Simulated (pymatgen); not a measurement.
# Powder pattern of Yb₂AlSi₂

Yb₂AlSi₂ (space group P4/mbm, No. 127), with a = 6.765 Å and c = 4.226 Å. What is shown is a simulation from the crystal structure: neutrons of 2.52 Å, from 5° to 90°, kinematic theory, the atoms at rest. Lines under 1 % of the strongest are left out. Each line is drawn as a peak 0.27° wide.

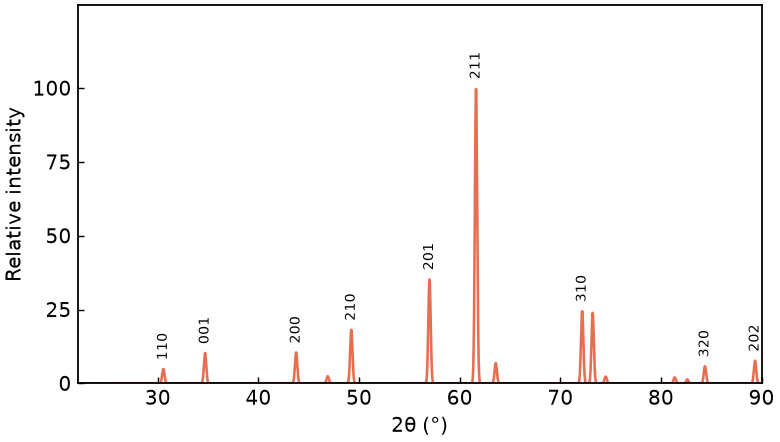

The strongest line is (211) at 2θ = 61.62°, which by Bragg's law belongs to a spacing of 2.460 Å. The next strongest, (201) at 57.00°, reaches 35 % of it. (211) gathers 16 equivalent planes, which helps it to its height in a powder. The first line, (110) at 30.54°, comes from the widest-spaced planes that reflect noticeably, 4.784 Å apart.

The nine strongest lines:

```
2θ (°)  d (Å)  hkl  planes  relative intensity
 34.69  4.226  001       2                  10
 43.74  3.382  200       4                  10
 49.22  3.025  210       8                  18
 57.00  2.641  201       8                  35
 61.62  2.460  211      16                 100
 63.58  2.392  220       4                   7
 72.17  2.139  310       8                  24
 73.21  2.113  002       2                  24
 89.35  1.792  202       8                   8
```

Measured cost: 1.2 s on 1 thread of AMD EPYC 9R45 (Zen 5), shared host (pymatgen, neutron powder pattern, Yb2AlSi2).
